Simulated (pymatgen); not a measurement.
# Two forms of CaZn₂ told apart by their powder lines

CaZn₂ is shown here in two structures: orthorhombic Imma with a = 4.549 Å, b = 7.343 Å and c = 7.431 Å, and hexagonal P6₃/mmc with a = 5.588 Å and c = 8.684 Å; both cells were computed by DFT. Both X-ray powder patterns were calculated from the crystal structure from 10° to 50° for Cu Kα₁ radiation (1.5406 Å) (kinematic theory, neutral, spherical atoms, the atoms at rest). Lines under 2 % of the strongest are left out.

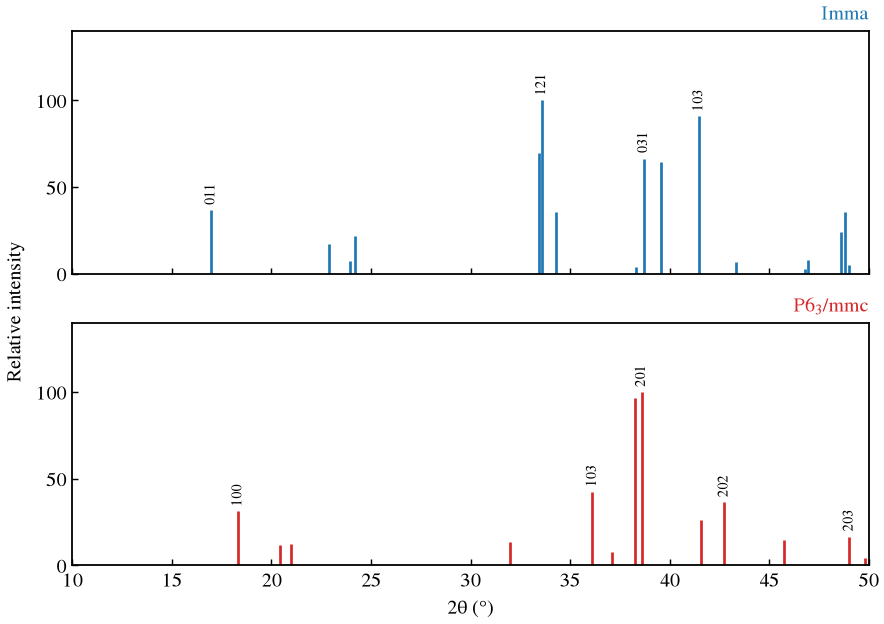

A line at 33.58° (100 %) points to Imma: P6₃/mmc has none within 0.6° of it. A line at 36.13° (42 %) points to P6₃/mmc: Imma has none within 0.6° of it. The Imma form takes 20.7 Å³ an atom, the P6₃/mmc form 19.6 Å³. The simulation doesn't tell which of the two is stable.

Run times and hardware (pymatgen, X-ray powder pattern, CaZn2): 2 runs, 2.2 s each, on 1 thread of Arm Neoverse N1, shared host.
